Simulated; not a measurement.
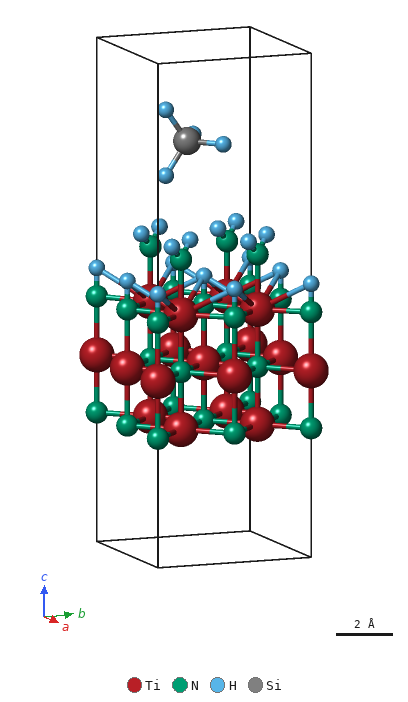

*The starting structure (ball-and-stick view of the cell of the calculation, with the vacuum cut short, seen slightly off an axis). An atom can appear more than once, as a periodic image.*

# Geometry relaxation of Ti12SiH16N16 (part 1 of 3)

The run: geometry relaxation of Ti12SiH16N16 (slab, 45 atoms in the cell). Method and program: DFT PBE+D3(BJ), scalar-relativistic, plane waves, PAW, no spin polarisation.

The structure derives from an entry of the Crystallography Open Database. The input holds or restrains some coordinates. Forces given for the steps count only the free coordinates. It belongs to a series of runs on one base structure; here: 1 SiH4 a cell, flat, over a bridge H-H site.

Input file:
```yaml
crystal:
  lattice:
    - [5.9476498272, 0.0, 0.0]
    - [0.0, 5.9476498272, 0.0]
    - [0.0, 0.0, 27.4448449228]
  atoms:
    - { symbol: Ti, position: [0.25, 0.25, 0.2914937221] }
    - { symbol: Ti, position: [0.25, 0.75, 0.2914937221] }
    - { symbol: Ti, position: [0.75, 0.25, 0.2914937221] }
    - { symbol: Ti, position: [0.75, 0.75, 0.2914937221] }
    - { symbol: "N", position: [0.5, 0.5, 0.2914937221] }
    - { symbol: "N", position: [0.5, 0.0, 0.2914937221] }
    - { symbol: "N", position: [0.0, 0.5, 0.2914937221] }
    - { symbol: "N", position: [0.0, 0.0, 0.2914937221] }
    - { symbol: Ti, position: [0.5, 0.5, 0.3681132756] }
    - { symbol: Ti, position: [0.5, 0.0, 0.3681132756] }
    - { symbol: Ti, position: [0.0, 0.5, 0.3681132756] }
    - { symbol: Ti, position: [0.0, 0.0, 0.3681132756] }
    - { symbol: "N", position: [0.75, 0.75, 0.3681132756] }
    - { symbol: "N", position: [0.75, 0.25, 0.3681132756] }
    - { symbol: "N", position: [0.25, 0.75, 0.3681132756] }
    - { symbol: "N", position: [0.25, 0.25, 0.3681132756] }
    - { symbol: Ti, position: [0.75, 0.75, 0.444682494] }
    - { symbol: Ti, position: [0.75, 0.25, 0.444682494] }
    - { symbol: Ti, position: [0.25, 0.75, 0.444682494] }
    - { symbol: Ti, position: [0.25, 0.25, 0.444682494] }
    - { symbol: "N", position: [0.0, 0.0, 0.446401006] }
    - { symbol: "N", position: [0.0, 0.5, 0.446401006] }
    - { symbol: "N", position: [0.5, 0.0, 0.446401006] }
    - { symbol: "N", position: [0.5, 0.5, 0.446401006] }
    - { symbol: "N", position: [0.75, 0.75, 0.5181495512] }
    - { symbol: "N", position: [0.75, 0.25, 0.5181495512] }
    - { symbol: "N", position: [0.25, 0.75, 0.5181495512] }
    - { symbol: "N", position: [0.25, 0.25, 0.5181495512] }
    - { symbol: H, position: [0.6515719236, 0.8483149807, 0.5397704128] }
    - { symbol: H, position: [0.6515719236, 0.3483149807, 0.5397704128] }
    - { symbol: H, position: [0.1515719236, 0.8483149807, 0.5397704128] }
    - { symbol: H, position: [0.1515719236, 0.3483149807, 0.5397704128] }
    - { symbol: H, position: [0.8484280764, 0.6516850193, 0.5397704128] }
    - { symbol: H, position: [0.8484280764, 0.1516850193, 0.5397704128] }
    - { symbol: H, position: [0.3484280764, 0.6516850193, 0.5397704128] }
    - { symbol: H, position: [0.3484280764, 0.1516850193, 0.5397704128] }
    - { symbol: H, position: [0.0, 0.0, 0.4842284381] }
    - { symbol: H, position: [0.0, 0.5, 0.4842284381] }
    - { symbol: H, position: [0.5, 0.0, 0.4842284381] }
    - { symbol: H, position: [0.5, 0.5, 0.4842284381] }
    - { symbol: H, position: [0.6808632386, 0.554093378, 0.6652730348] }
    - { symbol: Si, position: [0.4901453154, 0.3942783789, 0.6652730348] }
    - { symbol: H, position: [0.2747269969, 0.5188469735, 0.6652730348] }
    - { symbol: H, position: [0.5, 0.25, 0.621388655] }
    - { symbol: H, position: [0.5, 0.25, 0.7091574147] }
basis:
  ecutwfc: 420
kpoints:
  mp_grid: { grid: [3, 3, 1] }
hamiltonian:
  xc: pbe
  dispersion: d3bj
scf:
  occupations: { method: gaussian, width: 0.1 }
output:
  forces: true
  eigenvalues: true
relax:
  adjacent_minimum: "off"
  f_tol: 0.04
  max_steps: 100
  constraints: [{ sites: [0, 1, 2, 3, 4, 5, 6, 7, 8, 9, 10, 11, 12, 13, 14, 15] }]
efield:
  axis: 3
  dipole_correction: true
  ramp_width: 0.04
```

Machine: 8 threads of Intel Xeon (Sapphire Rapids), 64 GiB of memory available, shared host.

Launched with:
```bash
dft run input.yaml --threads 8 --pin off --max-ram 20480MiB --backend cpu --events-out ev --progress --plain --runs-dir out
```

Output:
```
Engine: dft, x86_64-unknown-linux-gnu
Pseudopotentials: kind: paw
Pseudopotential: Ti, paw, valence charge 12, recommended cutoff 420 eV (normal), Ti.paw
Pseudopotential: N, paw, valence charge 5, recommended cutoff 420 eV (normal), N.paw
Pseudopotential: H, paw, valence charge 1, recommended cutoff 420 eV (normal), H.paw
Pseudopotential: Si, paw, valence charge 4, recommended cutoff 420 eV (normal), Si.paw
Functional definition: PBE
  parameter kappa = 0.804
  parameter beta = 0.06672455060314922
  exchange = pbe_x(kappa = kappa, mu = beta*pi^2/3)
  correlation = pbe_c(beta = beta)
Crystal: 45 atoms, lattice volume = 970.849 Å³
Basis set: ecut = 420 eV, 18867 PW (Γ), exchange–correlation on 80×80×384 points (8 copies of the dense FFT grid, shifted against one another)
Bands: 167, of which v1, the nominal top of the filled ones, is band 122 counted from 1 (121 counted from 0)
Symmetry: 1 space group operations
Space group: P1 (ITA 1), of the structure as read, at distance tolerance 9.9e-5 Å
k-points: 5 of 9 (time reversal used)
Non-local potential: Ti, projectors of the file, l = 0: 3, l = 1: 2, l = 2: 3, l = 3: 1
Non-local potential: N, projectors of the file, l = 0: 2, l = 1: 2, l = 2: 1
Non-local potential: H, projectors of the file, l = 0: 2, l = 1: 1
Non-local potential: Si, projectors of the file, l = 0: 2, l = 1: 2, l = 2: 2
PAW form: soft (Blöchl's): semilocal exchange-correlation on the pseudo side does not see the compensation charge
PAW one-centre angular grid: Ti, 590 points (default); XC on 64 Gauss nodes
PAW one-centre angular grid: N, 110 points (default); XC on 64 Gauss nodes
PAW one-centre angular grid: H, 110 points (default); XC on 64 Gauss nodes
PAW one-centre angular grid: Si, 110 points (default); XC on 64 Gauss nodes
Initial density: superposition of atomic densities (neutral atoms: chi_scale 0, normalization atom), corrected by the library's trained network
Initial wavefunctions: pseudopotential atomic-orbital guess
Functional: x = pbe(κ = 0.804, μ = 0.2195149727645171), c = pbe(β = 0.06672455060314922)
SCF iter   1: F=—  HF=-37075.428047 eV  |F-HF|=—  |Δ(HF+E_count)|=         —  Δρ=6.35e-3  dr2=1.41e0  ethr=1.77e-3  p=-0.133 e·Å  D=-2.48e-2 V/Å  ΔV_dip=0.68 eV  dr2_dipole=7.18e-2  V_vac-E_F(+/−)=3.41/2.73 eV  ⟨swp⟩=8.0  Hψ=4114  notcnv=0
efield: sawtooth ramp at fractional position 0.9803 (placed from the atoms, in the widest stretch of the axis that holds none; the zero of the levels goes with the place), width 0.0400; the density the first Hamiltonian is built on has a dipole p = -0.133 e·Å; the dipole correction subtracts the counter field D = -2.48e-2 V/Å, which shifts the + side's vacuum level by +0.68 eV against the − side's; the planar-averaged density in the ramp window peaks in size at 1.0e-5 e/Å³
preconditioner: auto → LDOS  [metal: Δε(μ)=0.103 eV  Ē_g=9.239 eV  σ=0.100 eV  W_gap=0.48  n_scr=158 (ndim 8)  ℏωp=14.5 eV  f_vac=0.592  D(μ)=11.65/eV (n_scr^D=48)  β→1.0]
SCF iter   2: F=—  HF=-37075.430242 eV  |F-HF|=—  |Δ(HF+E_count)|=   2.20e-3  Δρ=7.27e-3  dr2=1.02e0  ethr=5.77e-4  p=-0.059 e·Å  D=-1.10e-2 V/Å  ΔV_dip=0.30 eV  dr2_dipole=3.43e-2  V_vac-E_F(+/−)=2.84/2.54 eV  ⟨swp⟩=2.2  Hψ=1364  notcnv=0  defer=157
SCF iter   3: F=—  HF=-37075.301111 eV  |F-HF|=—  |Δ(HF+E_count)|=   1.29e-1  Δρ=1.11e-3  dr2=1.44e-2  ethr=4.17e-4  p=-0.073 e·Å  D=-1.36e-2 V/Å  ΔV_dip=0.37 eV  dr2_dipole=9.16e-4  V_vac-E_F(+/−)=2.88/2.51 eV  ⟨swp⟩=2.0  Hψ=1299  notcnv=0  defer=90
SCF iter   4: F=—  HF=-37075.299986 eV  |F-HF|=—  |Δ(HF+E_count)|=   1.13e-3  Δρ=3.03e-4  dr2=2.32e-3  ethr=5.92e-6  p=-0.083 e·Å  D=-1.54e-2 V/Å  ΔV_dip=0.42 eV  dr2_dipole=8.77e-5  V_vac-E_F(+/−)=2.87/2.45 eV  ⟨swp⟩=3.0  Hψ=1097  notcnv=0  defer=70
SCF iter   5: F=—  HF=-37075.299941 eV  |F-HF|=—  |Δ(HF+E_count)|=   4.50e-5  Δρ=1.30e-4  dr2=5.71e-4  ethr=9.51e-7  p=-0.095 e·Å  D=-1.77e-2 V/Å  ΔV_dip=0.49 eV  dr2_dipole=2.84e-5  V_vac-E_F(+/−)=2.88/2.40 eV  ⟨swp⟩=2.0  Hψ=1013  notcnv=0  defer=70
SCF iter   6: F=—  HF=-37075.299882 eV  |F-HF|=—  |Δ(HF+E_count)|=   5.85e-5  Δρ=5.21e-5  dr2=7.89e-5  ethr=2.34e-7  p=-0.101 e·Å  D=-1.88e-2 V/Å  ΔV_dip=0.52 eV  dr2_dipole=2.73e-5  V_vac-E_F(+/−)=2.88/2.36 eV  ⟨swp⟩=2.2  Hψ=1021  notcnv=0  defer=70
SCF iter   7: F=-37075.299865 eV  HF=-37075.299869 eV  |F-HF|=4.35e-6  |Δ(HF+E_count)|=   1.27e-5  Δρ=2.10e-5  dr2=9.56e-6  ethr=1.64e-8  p=-0.105 e·Å  D=-1.96e-2 V/Å  ΔV_dip=0.54 eV  dr2_dipole=1.75e-6  V_vac-E_F(+/−)=2.88/2.34 eV  ⟨swp⟩=17.0  Hψ=4502  notcnv=0
SCF 1 converged in 7 iterations: F = -37075.299865 eV  dr2 = 9.56e-6
  greatest PAW one-centre occupation: 0.999 electrons in one spin orbital (limit 2), on the Ti atom at site 17 (counted from 0), in its partial waves of l = 0
relax step   1: F+E_penalty+E_count = -37075.29986514 eV  Δ(F+E_penalty+E_count) = +0.000e0 eV  max|allowed force component| = 1.927e-1 eV/Å  Δτ_max = 0.0000 Å  (7 SCF iters, dr2 threshold 4.00e-5 eV, accepted)
Initial density: handed on by an earlier stage of this run
Initial wavefunctions: those handed on with the density
iter 1 solved again at ethr=8.84e-5 eV; its pass at ethr=3.10e-3 eV (dr2=2.16e-1 eV) is discarded
SCF iter   1: F=—  HF=-37075.353353 eV  |F-HF|=—  |Δ(HF+E_count)|=         —  Δρ=6.12e-3  dr2=2.28e-1  ethr=8.84e-5  p=-0.105 e·Å  D=-1.96e-2 V/Å  ΔV_dip=0.54 eV  dr2_dipole=6.78e-4  V_vac-E_F(+/−)=2.88/2.34 eV  ⟨swp⟩=2.0  Hψ=2727  notcnv=0  defer=51
efield: sawtooth ramp at fractional position 0.9803 (handed on by an earlier solve), width 0.0400; the density the first Hamiltonian is built on has a dipole p = -0.105 e·Å; the dipole correction subtracts the counter field D = -1.96e-2 V/Å, which shifts the + side's vacuum level by +0.54 eV against the − side's; the planar-averaged density in the ramp window peaks in size at 8.7e-6 e/Å³
preconditioner: auto → LDOS  [metal: Δε(μ)=0.092 eV  Ē_g=9.172 eV  σ=0.100 eV  W_gap=0.45  n_scr=158 (ndim 8)  ℏωp=14.5 eV  f_vac=0.592  D(μ)=11.16/eV (n_scr^D=48)  β→1.0]
SCF iter   2: F=—  HF=-37075.341088 eV  |F-HF|=—  |Δ(HF+E_count)|=   1.23e-2  Δρ=1.74e-3  dr2=7.38e-2  ethr=8.84e-5  p=-0.015 e·Å  D=-2.88e-3 V/Å  ΔV_dip=0.08 eV  dr2_dipole=3.24e-3  V_vac-E_F(+/−)=2.42/2.34 eV  ⟨swp⟩=3.0  Hψ=980  notcnv=0  defer=51
SCF iter   3: F=—  HF=-37075.316617 eV  |F-HF|=—  |Δ(HF+E_count)|=   2.45e-2  Δρ=7.06e-4  dr2=8.71e-3  ethr=3.02e-5  p=-0.133 e·Å  D=-2.47e-2 V/Å  ΔV_dip=0.68 eV  dr2_dipole=2.47e-4  V_vac-E_F(+/−)=3.02/2.34 eV  ⟨swp⟩=3.0  Hψ=1253  notcnv=0  defer=52
SCF iter   4: F=—  HF=-37075.313517 eV  |F-HF|=—  |Δ(HF+E_count)|=   3.10e-3  Δρ=1.14e-4  dr2=2.08e-4  ethr=3.57e-6  p=-0.114 e·Å  D=-2.13e-2 V/Å  ΔV_dip=0.58 eV  dr2_dipole=7.35e-6  V_vac-E_F(+/−)=2.92/2.34 eV  ⟨swp⟩=3.0  Hψ=1035  notcnv=0  defer=52
SCF iter   5: F=—  HF=-37075.313383 eV  |F-HF|=—  |Δ(HF+E_count)|=   1.34e-4  Δρ=3.93e-5  dr2=1.69e-5  ethr=8.54e-8  p=-0.110 e·Å  D=-2.04e-2 V/Å  ΔV_dip=0.56 eV  dr2_dipole=2.74e-7  V_vac-E_F(+/−)=2.90/2.34 eV  ⟨swp⟩=3.0  Hψ=1174  notcnv=0  defer=52
iter 6 did not close the SCF: its close was put off until two iterations running show no level that it waits for move by more than its bar (scf_convergence_deferred on its scf_iter line)
SCF iter   6: F=-37075.313380 eV  HF=-37075.313380 eV  |F-HF|=6.58e-8  |Δ(HF+E_count)|=   3.01e-6  Δρ=7.95e-6  dr2=5.06e-7  ethr=9.51e-10  p=-0.110 e·Å  D=-2.04e-2 V/Å  ΔV_dip=0.56 eV  dr2_dipole=5.23e-10  V_vac-E_F(+/−)=2.90/2.34 eV  ⟨swp⟩=17.2  Hψ=4526  notcnv=0
iter 7 did not close the SCF: its close was put off until two iterations running show no level that it waits for move by more than its bar (scf_convergence_deferred on its scf_iter line)
SCF iter   7: F=-37075.313380 eV  HF=-37075.313380 eV  |F-HF|=7.49e-9  |Δ(HF+E_count)|=   2.50e-7  Δρ=2.19e-6  dr2=5.14e-8  ethr=2.07e-10  p=-0.110 e·Å  D=-2.04e-2 V/Å  ΔV_dip=0.56 eV  dr2_dipole=3.65e-11  V_vac-E_F(+/−)=2.90/2.34 eV  ⟨swp⟩=7.0  Hψ=2840  notcnv=0
SCF iter   8: F=-37075.313380 eV  HF=-37075.313380 eV  |F-HF|=2.31e-9  |Δ(HF+E_count)|=   2.99e-8  Δρ=4.05e-7  dr2=4.67e-9  ethr=2.11e-11  p=-0.110 e·Å  D=-2.04e-2 V/Å  ΔV_dip=0.56 eV  dr2_dipole=1.60e-9  V_vac-E_F(+/−)=2.90/2.34 eV  ⟨swp⟩=4.6  Hψ=2150  notcnv=0
SCF 2 converged in 8 iterations: F = -37075.313380 eV  dr2 = 4.67e-9
relax step   2: F+E_penalty+E_count = -37075.31338029 eV  Δ(F+E_penalty+E_count) = -1.352e-2 eV  max|allowed force component| = 5.383e-2 eV/Å  Δτ_max = 0.1441 Å  (8 SCF iters, dr2 threshold 2.32e-6 eV, accepted)
[... from here on the SCF iterations and repeated set-up lines of each step are left out, up to the last step ...]
SCF 3 converged in 9 iterations: F = -37075.313348 eV  dr2 = 8.91e-10
relax step   3: F+E_penalty+E_count = -37075.31334842 eV  Δ(F+E_penalty+E_count) = +3.187e-5 eV  max|allowed force component| = 8.208e-2 eV/Å  Δτ_max = 0.1954 Å  (9 SCF iters, rejected (line search))
SCF 4 converged in 7 iterations: F = -37075.313380 eV  dr2 = 6.02e-8
relax step   4: F+E_penalty+E_count = -37075.31338026 eV  Δ(F+E_penalty+E_count) = +2.806e-8 eV  max|allowed force component| = 5.385e-2 eV/Å  Δτ_max = 0.0000 Å  (7 SCF iters, accepted)
SCF 5 converged in 9 iterations: F = -37075.313344 eV  dr2 = 7.33e-10
relax step   5: F+E_penalty+E_count = -37075.31334376 eV  Δ(F+E_penalty+E_count) = +3.650e-5 eV  max|allowed force component| = 8.194e-2 eV/Å  Δτ_max = 0.1954 Å  (9 SCF iters, rejected (line search))
SCF 6 converged in 7 iterations: F = -37075.317796 eV  dr2 = 6.33e-8
relax step   6: F+E_penalty+E_count = -37075.31779614 eV  Δ(F+E_penalty+E_count) = -4.416e-3 eV  max|allowed force component| = 2.770e-2 eV/Å  Δτ_max = 0.0953 Å  (7 SCF iters, accepted)
SCF 7 converged in 9 iterations: F = -37075.324329 eV  dr2 = 9.62e-11
relax step   7: F+E_penalty+E_count = -37075.32432880 eV  Δ(F+E_penalty+E_count) = -6.533e-3 eV  max|allowed force component| = 5.045e-2 eV/Å  Δτ_max = 0.0954 Å  (9 SCF iters, accepted)
SCF 8 converged in 9 iterations: F = -37075.337207 eV  dr2 = 7.88e-10
relax step   8: F+E_penalty+E_count = -37075.33720712 eV  Δ(F+E_penalty+E_count) = -1.288e-2 eV  max|allowed force component| = 2.334e-1 eV/Å  Δτ_max = 0.1471 Å  (9 SCF iters, accepted)
SCF 9 converged in 6 iterations: F = -37075.378470 eV  dr2 = 7.67e-7
relax step   9: F+E_penalty+E_count = -37075.37847037 eV  Δ(F+E_penalty+E_count) = -4.126e-2 eV  max|allowed force component| = 6.445e-1 eV/Å  Δτ_max = 0.1915 Å  (6 SCF iters, dr2 threshold 5.45e-5 eV, accepted)
SCF 10 converged in 6 iterations: F = -37075.464204 eV  dr2 = 1.25e-6
relax step  10: F+E_penalty+E_count = -37075.46420397 eV  Δ(F+E_penalty+E_count) = -8.573e-2 eV  max|allowed force component| = 9.455e-1 eV/Å  Δτ_max = 0.1929 Å  (6 SCF iters, dr2 threshold 1.00e-4 eV, accepted)
SCF 11 converged in 6 iterations: F = -37075.581343 eV  dr2 = 1.01e-6
relax step  11: F+E_penalty+E_count = -37075.58134270 eV  Δ(F+E_penalty+E_count) = -1.171e-1 eV  max|allowed force component| = 6.290e-1 eV/Å  Δτ_max = 0.1907 Å  (6 SCF iters, dr2 threshold 1.00e-4 eV, accepted)
SCF 12 converged in 6 iterations: F = -37075.672736 eV  dr2 = 1.03e-6
relax step  12: F+E_penalty+E_count = -37075.67273637 eV  Δ(F+E_penalty+E_count) = -9.139e-2 eV  max|allowed force component| = 2.494e-1 eV/Å  Δτ_max = 0.2000 Å  (6 SCF iters, dr2 threshold 1.00e-4 eV, accepted)
SCF 13 converged in 8 iterations: F = -37075.742827 eV  dr2 = 2.97e-9
relax step  13: F+E_penalty+E_count = -37075.74282651 eV  Δ(F+E_penalty+E_count) = -7.009e-2 eV  max|allowed force component| = 1.770e-1 eV/Å  Δτ_max = 0.2000 Å  (8 SCF iters, dr2 threshold 9.78e-6 eV, accepted)
SCF 14 converged in 8 iterations: F = -37075.805831 eV  dr2 = 9.28e-9
relax step  14: F+E_penalty+E_count = -37075.80583083 eV  Δ(F+E_penalty+E_count) = -6.300e-2 eV  max|allowed force component| = 1.498e-1 eV/Å  Δτ_max = 0.2000 Å  (8 SCF iters, dr2 threshold 4.92e-6 eV, accepted)
SCF 15 converged in 3 iterations: F = -37075.806266 eV  dr2 = 2.59e-6
relax step  15: F+E_penalty+E_count = -37075.80626606 eV  Δ(F+E_penalty+E_count) = -4.352e-4 eV  max|allowed force component| = 1.491e-1 eV/Å  Δτ_max = 0.0026 Å  (3 SCF iters, dr2 threshold 1.13e-5 eV, accepted)
SCF 16 converged in 6 iterations: F = -37075.816419 eV  dr2 = 9.62e-7
relax step  16: F+E_penalty+E_count = -37075.81641916 eV  Δ(F+E_penalty+E_count) = -1.015e-2 eV  max|allowed force component| = 4.463e-1 eV/Å  Δτ_max = 0.1957 Å  (6 SCF iters, dr2 threshold 1.59e-5 eV, accepted)
SCF 17 converged in 6 iterations: F = -37075.850165 eV  dr2 = 1.04e-6
relax step  17: F+E_penalty+E_count = -37075.85016504 eV  Δ(F+E_penalty+E_count) = -3.375e-2 eV  max|allowed force component| = 9.830e-2 eV/Å  Δτ_max = 0.1224 Å  (6 SCF iters, dr2 threshold 1.00e-4 eV, accepted)
SCF 18 converged in 7 iterations: F = -37075.854711 eV  dr2 = 1.44e-8
relax step  18: F+E_penalty+E_count = -37075.85471126 eV  Δ(F+E_penalty+E_count) = -4.546e-3 eV  max|allowed force component| = 4.023e-2 eV/Å  Δτ_max = 0.0670 Å  (7 SCF iters, accepted)
SCF 19 converged in 7 iterations: F = -37075.856099 eV  dr2 = 1.12e-8
relax step  19: F+E_penalty+E_count = -37075.85609865 eV  Δ(F+E_penalty+E_count) = -1.387e-3 eV  max|allowed force component| = 6.494e-2 eV/Å  Δτ_max = 0.0831 Å  (7 SCF iters, accepted)
SCF iter   1: F=—  HF=-37075.860012 eV  |F-HF|=—  |Δ(HF+E_count)|=         —  Δρ=2.08e-3  dr2=2.42e-2  ethr=9.81e-5  p=-0.158 e·Å  D=-2.94e-2 V/Å  ΔV_dip=0.81 eV  dr2_dipole=7.59e-5  V_vac-E_F(+/−)=3.13/2.32 eV  ⟨swp⟩=3.0  Hψ=1476  notcnv=0  defer=61
efield: sawtooth ramp at fractional position 0.9803 (handed on by an earlier solve), width 0.0400; the density the first Hamiltonian is built on has a dipole p = -0.158 e·Å; the dipole correction subtracts the counter field D = -2.94e-2 V/Å, which shifts the + side's vacuum level by +0.81 eV against the − side's; the planar-averaged density in the ramp window peaks in size at 7.1e-6 e/Å³
preconditioner: auto → LDOS  [metal: Δε(μ)=0.092 eV  Ē_g=9.144 eV  σ=0.100 eV  W_gap=0.45  n_scr=158 (ndim 8)  ℏωp=14.5 eV  f_vac=0.592  D(μ)=12.26/eV (n_scr^D=60)  β→1.0]
SCF iter   2: F=—  HF=-37075.857414 eV  |F-HF|=—  |Δ(HF+E_count)|=   2.60e-3  Δρ=4.50e-4  dr2=3.76e-3  ethr=9.90e-6  p=-0.176 e·Å  D=-3.27e-2 V/Å  ΔV_dip=0.90 eV  dr2_dipole=1.53e-4  V_vac-E_F(+/−)=3.22/2.32 eV  ⟨swp⟩=3.0  Hψ=1290  notcnv=0  defer=57
SCF iter   3: F=—  HF=-37075.856192 eV  |F-HF|=—  |Δ(HF+E_count)|=   1.22e-3  Δρ=1.69e-4  dr2=5.10e-4  ethr=1.54e-6  p=-0.154 e·Å  D=-2.87e-2 V/Å  ΔV_dip=0.79 eV  dr2_dipole=3.06e-5  V_vac-E_F(+/−)=3.11/2.32 eV  ⟨swp⟩=3.0  Hψ=1077  notcnv=0  defer=57
SCF iter   4: F=—  HF=-37075.855991 eV  |F-HF|=—  |Δ(HF+E_count)|=   2.01e-4  Δρ=3.26e-5  dr2=1.21e-5  ethr=2.09e-7  p=-0.161 e·Å  D=-3.00e-2 V/Å  ΔV_dip=0.82 eV  dr2_dipole=7.18e-9  V_vac-E_F(+/−)=3.15/2.32 eV  ⟨swp⟩=3.0  Hψ=1027  notcnv=0  defer=57
SCF iter   5: F=—  HF=-37075.856051 eV  |F-HF|=—  |Δ(HF+E_count)|=   5.99e-5  Δρ=1.30e-5  dr2=1.82e-6  ethr=4.97e-9  p=-0.160 e·Å  D=-2.99e-2 V/Å  ΔV_dip=0.82 eV  dr2_dipole=1.03e-8  V_vac-E_F(+/−)=3.14/2.32 eV  ⟨swp⟩=3.0  Hψ=1501  notcnv=0  defer=57
SCF iter   6: F=—  HF=-37075.856051 eV  |F-HF|=—  |Δ(HF+E_count)|=   3.13e-8  Δρ=3.62e-6  dr2=1.41e-7  ethr=7.46e-10  p=-0.160 e·Å  D=-2.99e-2 V/Å  ΔV_dip=0.82 eV  dr2_dipole=2.43e-11  V_vac-E_F(+/−)=3.15/2.32 eV  ⟨swp⟩=2.6  Hψ=1035  notcnv=0  defer=57
SCF iter   7: F=-37075.856051 eV  HF=-37075.856051 eV  |F-HF|=1.70e-8  |Δ(HF+E_count)|=   5.96e-8  Δρ=1.33e-6  dr2=1.39e-8  ethr=4.10e-11  p=-0.161 e·Å  D=-2.99e-2 V/Å  ΔV_dip=0.82 eV  dr2_dipole=1.37e-9  V_vac-E_F(+/−)=3.15/2.32 eV  ⟨swp⟩=14.6  Hψ=4000  notcnv=0
SCF 20 converged in 7 iterations: F = -37075.856051 eV  dr2 = 1.39e-8
relax step  20: F+E_penalty+E_count = -37075.85605120 eV  Δ(F+E_penalty+E_count) = +4.746e-5 eV  max|allowed force component| = 3.889e-2 eV/Å  Δτ_max = 0.0531 Å  (7 SCF iters, accepted)
```

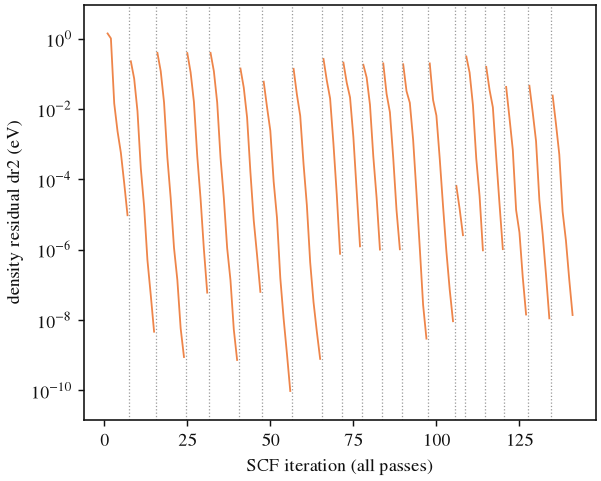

*Convergence of the self-consistent field: density residual dr2 against the SCF iteration. The dotted lines part the SCF passes of the relaxation: geometry steps, rejected trials and re-solves on a re-selected basis.*

The 20 passes take 3 to 9 iterations each, 141 in all.

Cost: the PBE+D3(BJ) relaxation behind this (45 atoms in its input) needed 5.1 min on 8 threads of Intel Xeon Platinum 8488C (Sapphire Rapids). The machine was shared, and the program was a development build.
